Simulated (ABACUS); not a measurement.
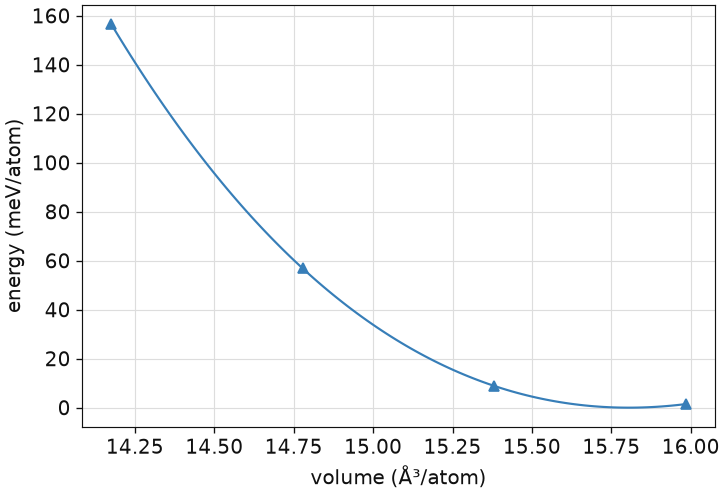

Plotted: energy against volume.

Calculation (ABACUS 3.10.1): DFT in plane waves or numerical atomic orbitals with pseudopotentials, no spin polarisation; energies at scaled volumes of the given cell, shape and fractions fixed, counted from the fit's minimum, third-order Birch-Murnaghan fit. Level: revPBE.

Question: For which of these solids was it computed?
A. Pt, Fm-3m (No. 225)
B. Ta₃AsAu₂O₁₃, R3m (No. 160)
C. BN, F-43m (No. 216)

Answer: A, Pt: energy from 1 meV/atom to 157 meV/atom, V0 15.8 Å³/atom, B0 236 GPa. The others give: Ta₃AsAu₂O₁₃, energy from 0.34 meV/atom to 54.53 meV/atom, V0 21.33 Å³/atom, B0 96.3 GPa; BN, energy from 2.14 meV/atom to 28.80 meV/atom, V0 5.971 Å³/atom, B0 365 GPa.

For Pt, limits of the calculation: spin-orbit coupling left out, heavy elements.

For Ta₃AsAu₂O₁₃, limits of the calculation: home made orbitals; spin-orbit coupling left out, heavy elements; shape and atomic fractions are frozen while scaling, which makes layered, chain and framework solids too stiff.

Run times: 13 of the runs behind this (revPBE equation of state) took 1.4 to 31 s of wall time each (median 3.2 s), on 4 to 8 MPI ranks of various Intel Xeon processors. The hosts were shared with other jobs, which can slow a run.
